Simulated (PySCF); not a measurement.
# Single-point calculation, with input and output: Si$_{2}$H$_{6}$

System: Si$_{2}$H$_{6}$ (Si(SiH3)H3), multiplicity 3.
Method: CAM-B3LYP/def2-SVP, UKS (PySCF 2.14.0).

The geometry is that of the parent species in another charge or spin state. The geometry comes from this level: GFN2-xTB.

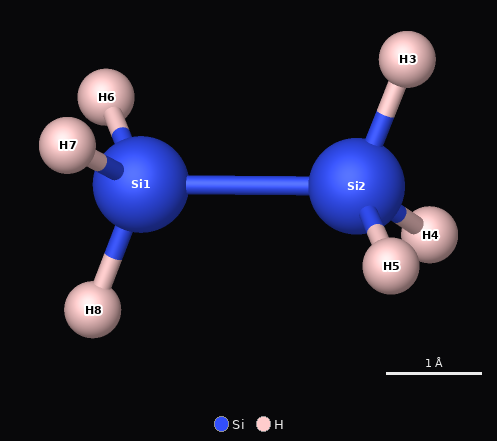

**Figure 1.** The structure as given in the input (ball-and-stick view, seen at a tilt; atoms are numbered from 1 in the order of the input).

**Key numbers**

| quantity | value |
| --- | --- |
| outcome | converged |
| total energy | −582.128156 hartree |
| basis functions | 66 |
| ⟨S²⟩ | 2.005 |
| dipole moment | 0.02 D |
| hardware | 1 thread of Intel Xeon (Granite Rapids), 12 GiB of memory available, shared host |
| wall time | 25 s |
| peak memory | 0.13 GiB |

The record of the run, not the program, notes: logged alpha LUMO and gap are faulty.

**The input (input.py)**
```python
from pyscf import gto, dft

system = gto.M(
    atom=[
    ('Si', (-0.003820, 0.008720, -1.153760)),
    ('Si', (0.003300, -0.007010, 1.151760)),
    ('H', (0.787910, 1.093190, 1.720490)),
    ('H', (0.570390, -1.241800, 1.702990)),
    ('H', (-1.342970, 0.113550, 1.719020)),
    ('H', (1.349220, -0.009830, -1.716900)),
    ('H', (-0.663510, 1.194270, -1.706010)),
    ('H', (-0.700510, -1.151100, -1.717600)),
],
    charge=0,
    spin=2,
    verbose=4,
    basis='def2-svp',
    max_memory=40,
)

myscf = dft.UKS(system)
myscf.xc = 'cam-b3lyp'
myscf.direct_scf_tol = 1e-10
myscf.conv_tol = 1e-08
myscf.max_cycle = 60
myscf.grids.level = 4
myscf.kernel()

e_final = myscf.e_tot
print('E = %.10f Eh' % e_final)
```

Launched with:
```bash
OMP_NUM_THREADS=1 python input.py
```

**Log**
```
PySCF version 2.14.0

[INPUT] num. atoms = 8
[INPUT] num. electrons = 34
[INPUT] charge = 0
[INPUT] spin (= nelec alpha-beta = 2S) = 2
[INPUT] symmetry False subgroup None
[INPUT] Mole.unit = angstrom
[INPUT] Symbol           X                Y                Z      unit          X                Y                Z       unit  Magmom
[INPUT]  1 Si    -0.003820000000   0.008720000000  -1.153760000000 AA   -0.007218753796   0.016478411806  -2.180290413478 Bohr   0.0
[INPUT]  2 Si     0.003300000000  -0.007010000000   1.151760000000 AA    0.006236096211  -0.013246980133   2.176510961229 Bohr   0.0
[INPUT]  3 H      0.787910000000   1.093190000000   1.720490000000 AA    1.488934110806   2.065829702113   3.251254900053 Bohr   0.0
[INPUT]  4 H      0.570390000000  -1.241800000000   1.702990000000 AA    1.077880884191  -2.346661901485   3.218184692873 Bohr   0.0
[INPUT]  5 H     -1.342970000000   0.113550000000   1.719020000000 AA   -2.537845493507   0.214578401444   3.248477002650 Bohr   0.0
[INPUT]  6 H      1.349220000000  -0.009830000000  -1.716900000000 AA    2.549656281786  -0.018576007804  -3.244470783266 Bohr   0.0
[INPUT]  7 H     -0.663510000000   1.194270000000  -1.706010000000 AA   -1.253852180910   2.256843218784  -3.223891665769 Bohr   0.0
[INPUT]  8 H     -0.700510000000  -1.151100000000  -1.717600000000 AA   -1.323772047519  -2.175263741987  -3.245793591553 Bohr   0.0

nuclear repulsion = 91.9112155778944
number of shells = 34
number of NR pGTOs = 114
number of NR cGTOs = 66
basis = def2-svp
ecp = {}

******** <class 'pyscf.dft.uks.UKS'> ********
method = UKS
initial guess = minao
damping factor = 0
level_shift factor = 0
DIIS = <class 'pyscf.scf.diis.CDIIS'>
diis_start_cycle = 1
diis_space = 8
diis_damp = 0
SCF conv_tol = 1e-08
SCF conv_tol_grad = None
SCF max_cycles = 60
direct_scf = True
direct_scf_tol = 1e-10
number electrons alpha = 18  beta = 16
XC library pyscf.dft.libxc version 7.0.0
    S. Lehtola, C. Steigemann, M. J.T. Oliveira, and M. A.L. Marques.,  SoftwareX 7, 1–5 (2018)
XC functionals = cam-b3lyp
    T. Yanai, D. P. Tew, and N. C. Handy.,  Chem. Phys. Lett. 393, 51 (2004)
radial grids:
    Treutler-Ahlrichs [JCP 102, 346 (1995); DOI:10.1063/1.469408] (M4) radial grids

becke partition: Becke, JCP 88, 2547 (1988); DOI:10.1063/1.454033
pruning grids: <function nwchem_prune>
grids dens level: 4
symmetrized grids: False
atomic radii adjust function: <function treutler_atomic_radii_adjust>
small_rho_cutoff = 0
Set gradient conv threshold to 0.0001
tot grids = 152088
init E= -582.085595166097

WARN: alpha nocc = 18  HOMO 0.014052887237172 >= LUMO 0.0141301613040268

  beta  nocc = 16  HOMO = -0.376770296897422  LUMO = -0.328156246052042

WARN: HOMO 0.014052887237172 >= LUMO -0.328156246052042

cycle= 1 E= -582.108096748007  delta_E= -0.0225  |g|= 0.148  |ddm|= 3.12
  alpha nocc = 18  HOMO = -0.130409905205224  LUMO = 0.0495958299007122
  beta  nocc = 16  HOMO = -0.40740356476096  LUMO = -0.243423391114066

WARN: HOMO -0.130409905205224 >= LUMO -0.243423391114066

cycle= 2 E= -582.123666004225  delta_E= -0.0156  |g|= 0.0674  |ddm|= 0.511
  alpha nocc = 18  HOMO = -0.107819328226288  LUMO = 0.0740394445779242
  beta  nocc = 16  HOMO = -0.392506781047023  LUMO = -0.201985219115615

WARN: HOMO -0.107819328226288 >= LUMO -0.201985219115615

cycle= 3 E= -582.127580412723  delta_E= -0.00391  |g|= 0.0161  |ddm|= 0.147
  alpha nocc = 18  HOMO = -0.113594512948147  LUMO = 0.0717426240610401
  beta  nocc = 16  HOMO = -0.394762944987876  LUMO = -0.202949562844703

WARN: HOMO -0.113594512948147 >= LUMO -0.202949562844703

cycle= 4 E= -582.12800556453  delta_E= -0.000425  |g|= 0.00388  |ddm|= 0.0654
  alpha nocc = 18  HOMO = -0.113857329242546  LUMO = 0.0721464116768193
  beta  nocc = 16  HOMO = -0.394858348305693  LUMO = -0.202136146736644

WARN: HOMO -0.113857329242546 >= LUMO -0.202136146736644

cycle= 5 E= -582.128080550605  delta_E= -7.5e-05  |g|= 0.00229  |ddm|= 0.0202
  alpha nocc = 18  HOMO = -0.114106681900883  LUMO = 0.0722399936051357
  beta  nocc = 16  HOMO = -0.394882228705987  LUMO = -0.20189499653474

WARN: HOMO -0.114106681900883 >= LUMO -0.20189499653474

cycle= 6 E= -582.128119424322  delta_E= -3.89e-05  |g|= 0.00139  |ddm|= 0.0204
  alpha nocc = 18  HOMO = -0.11426987877843  LUMO = 0.0724122829210652
  beta  nocc = 16  HOMO = -0.394930775974027  LUMO = -0.201765067009019

WARN: HOMO -0.11426987877843 >= LUMO -0.201765067009019

cycle= 7 E= -582.128144944397  delta_E= -2.55e-05  |g|= 0.000566  |ddm|= 0.0255
  alpha nocc = 18  HOMO = -0.114309088866018  LUMO = 0.0724906996602774
  beta  nocc = 16  HOMO = -0.394935538948032  LUMO = -0.201825811021826

WARN: HOMO -0.114309088866018 >= LUMO -0.201825811021826

cycle= 8 E= -582.12814916847  delta_E= -4.22e-06  |g|= 0.000203  |ddm|= 0.0164
  alpha nocc = 18  HOMO = -0.114306256080391  LUMO = 0.0725041367195258
  beta  nocc = 16  HOMO = -0.394893772258278  LUMO = -0.20183758276369

WARN: HOMO -0.114306256080391 >= LUMO -0.20183758276369

cycle= 9 E= -582.128149559622  delta_E= -3.91e-07  |g|= 0.000144  |ddm|= 0.00532
  alpha nocc = 18  HOMO = -0.114313621663362  LUMO = 0.0725104472902136
  beta  nocc = 16  HOMO = -0.394892504902197  LUMO = -0.201822865829254

WARN: HOMO -0.114313621663362 >= LUMO -0.201822865829254

cycle= 10 E= -582.128149919879  delta_E= -3.6e-07  |g|= 0.000108  |ddm|= 0.00716
  alpha nocc = 18  HOMO = -0.114312688199226  LUMO = 0.0725165610668106
  beta  nocc = 16  HOMO = -0.394867333536004  LUMO = -0.201816279240097

WARN: HOMO -0.114312688199226 >= LUMO -0.201816279240097

cycle= 11 E= -582.128150255143  delta_E= -3.35e-07  |g|= 6.67e-05  |ddm|= 0.00983
  alpha nocc = 18  HOMO = -0.11431613166712  LUMO = 0.0725153628245367
  beta  nocc = 16  HOMO = -0.394865130111729  LUMO = -0.201819531753192

WARN: HOMO -0.11431613166712 >= LUMO -0.201819531753192

cycle= 12 E= -582.128150366188  delta_E= -1.11e-07  |g|= 6.03e-05  |ddm|= 0.00421
  alpha nocc = 18  HOMO = -0.114315083372519  LUMO = 0.072516510090701
  beta  nocc = 16  HOMO = -0.394864617408905  LUMO = -0.201818289299568

WARN: HOMO -0.114315083372519 >= LUMO -0.201818289299568

cycle= 13 E= -582.128150422647  delta_E= -5.65e-08  |g|= 5.93e-05  |ddm|= 0.00185
  alpha nocc = 18  HOMO = -0.11431589831195  LUMO = 0.0725157912133794
  beta  nocc = 16  HOMO = -0.394865324437395  LUMO = -0.201818780206271

WARN: HOMO -0.11431589831195 >= LUMO -0.201818780206271

cycle= 14 E= -582.128150500966  delta_E= -7.83e-08  |g|= 5.88e-05  |ddm|= 0.0025
  alpha nocc = 18  HOMO = -0.114315594297592  LUMO = 0.0725162757052531
  beta  nocc = 16  HOMO = -0.39486562231974  LUMO = -0.201817432152632

WARN: HOMO -0.114315594297592 >= LUMO -0.201817432152632

cycle= 15 E= -582.128150583026  delta_E= -8.21e-08  |g|= 5.85e-05  |ddm|= 0.00262
  alpha nocc = 18  HOMO = -0.114316638663978  LUMO = 0.0725150324394228
  beta  nocc = 16  HOMO = -0.394867684962461  LUMO = -0.201818276686222

WARN: HOMO -0.114316638663978 >= LUMO -0.201818276686222

cycle= 16 E= -582.128150718862  delta_E= -1.36e-07  |g|= 5.8e-05  |ddm|= 0.00437
  alpha nocc = 18  HOMO = -0.114326257939974  LUMO = 0.0725156706445147
  beta  nocc = 16  HOMO = -0.394876616201354  LUMO = -0.201813286767591

WARN: HOMO -0.114326257939974 >= LUMO -0.201813286767591

cycle= 17 E= -582.128151560547  delta_E= -8.42e-07  |g|= 5.46e-05  |ddm|= 0.0282
  alpha nocc = 18  HOMO = -0.114383393062496  LUMO = 0.0725176689340503
  beta  nocc = 16  HOMO = -0.394898282865603  LUMO = -0.201807546328352

WARN: HOMO -0.114383393062496 >= LUMO -0.201807546328352

cycle= 18 E= -582.128153154183  delta_E= -1.59e-06  |g|= 5.27e-05  |ddm|= 0.0613
  alpha nocc = 18  HOMO = -0.114355506779699  LUMO = 0.0725151276687757
  beta  nocc = 16  HOMO = -0.394898262173372  LUMO = -0.201807918678551

WARN: HOMO -0.114355506779699 >= LUMO -0.201807918678551

cycle= 19 E= -582.128153078788  delta_E= 7.54e-08  |g|= 4.86e-05  |ddm|= 0.00329
  alpha nocc = 18  HOMO = -0.114653059638244  LUMO = 0.0725457584677471
  beta  nocc = 16  HOMO = -0.394910840341605  LUMO = -0.201786673946776

WARN: HOMO -0.114653059638244 >= LUMO -0.201786673946776

cycle= 20 E= -582.128155243971  delta_E= -2.17e-06  |g|= 0.000136  |ddm|= 0.123
  alpha nocc = 18  HOMO = -0.114582857469998  LUMO = 0.072538283577638
  beta  nocc = 16  HOMO = -0.394912735651654  LUMO = -0.201789115193692

WARN: HOMO -0.114582857469998 >= LUMO -0.201789115193692

cycle= 21 E= -582.128155151857  delta_E= 9.21e-08  |g|= 0.00011  |ddm|= 0.00871
  alpha nocc = 18  HOMO = -0.114621835943728  LUMO = 0.0725400278245805
  beta  nocc = 16  HOMO = -0.394919233813025  LUMO = -0.201787949691802

WARN: HOMO -0.114621835943728 >= LUMO -0.201787949691802

cycle= 22 E= -582.128155506525  delta_E= -3.55e-07  |g|= 0.000123  |ddm|= 0.0313
  alpha nocc = 18  HOMO = -0.114517394184678  LUMO = 0.0725267342009026
  beta  nocc = 16  HOMO = -0.394932444507956  LUMO = -0.201791188270209

WARN: HOMO -0.114517394184678 >= LUMO -0.201791188270209

cycle= 23 E= -582.128155746028  delta_E= -2.4e-07  |g|= 8.1e-05  |ddm|= 0.0242
  alpha nocc = 18  HOMO = -0.114282500170592  LUMO = 0.0724953377218176
  beta  nocc = 16  HOMO = -0.394954214474385  LUMO = -0.201805235297504

WARN: HOMO -0.114282500170592 >= LUMO -0.201805235297504

cycle= 24 E= -582.128155845247  delta_E= -9.92e-08  |g|= 2.19e-05  |ddm|= 0.0115
  alpha nocc = 18  HOMO = -0.114468611544064  LUMO = 0.0725188155553504
  beta  nocc = 16  HOMO = -0.394945261033793  LUMO = -0.201792418792829

WARN: HOMO -0.114468611544064 >= LUMO -0.201792418792829

cycle= 25 E= -582.128156040962  delta_E= -1.96e-07  |g|= 5.8e-05  |ddm|= 0.0501
  alpha nocc = 18  HOMO = -0.11439219160229  LUMO = 0.0725083890142244
  beta  nocc = 16  HOMO = -0.394951174690108  LUMO = -0.201796765935407

WARN: HOMO -0.11439219160229 >= LUMO -0.201796765935407

cycle= 26 E= -582.128156059532  delta_E= -1.86e-08  |g|= 2.71e-05  |ddm|= 0.00907
  alpha nocc = 18  HOMO = -0.114316586865449  LUMO = 0.0724995366667915
  beta  nocc = 16  HOMO = -0.39495529687884  LUMO = -0.20179955214076

WARN: HOMO -0.114316586865449 >= LUMO -0.20179955214076

cycle= 27 E= -582.128156062819  delta_E= -3.29e-09  |g|= 3.41e-06  |ddm|= 0.00129
  alpha nocc = 18  HOMO = -0.114323390375178  LUMO = 0.072499837005954
  beta  nocc = 16  HOMO = -0.394955080820941  LUMO = -0.201800076377014
```

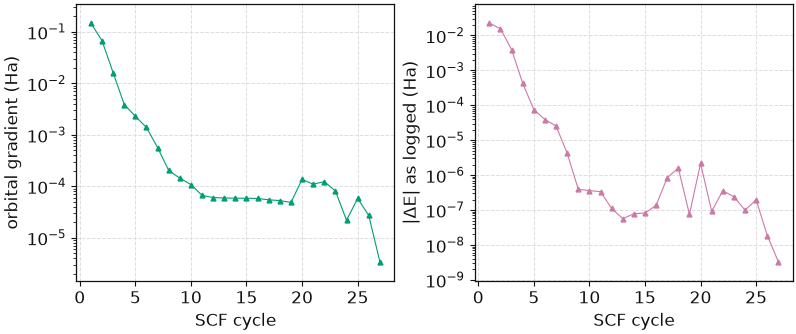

**Figure 2.** Convergence of the self-consistent field: orbital gradient and size of the energy change against the SCF cycle. The residual lingers near 6 × 10⁻⁵ from about step 9 to 23 before it falls again.

```
WARN: HOMO -0.114323390375178 >= LUMO -0.201800076377014

Extra cycle  E= -582.128156062719  delta_E= 9.94e-11  |g|= 1.9e-06  |ddm|= 2.94e-05
converged SCF energy = -582.128156062719  <S^2> = 2.005358  2S+1 = 3.0035699
E = -582.1281560627 Eh
```
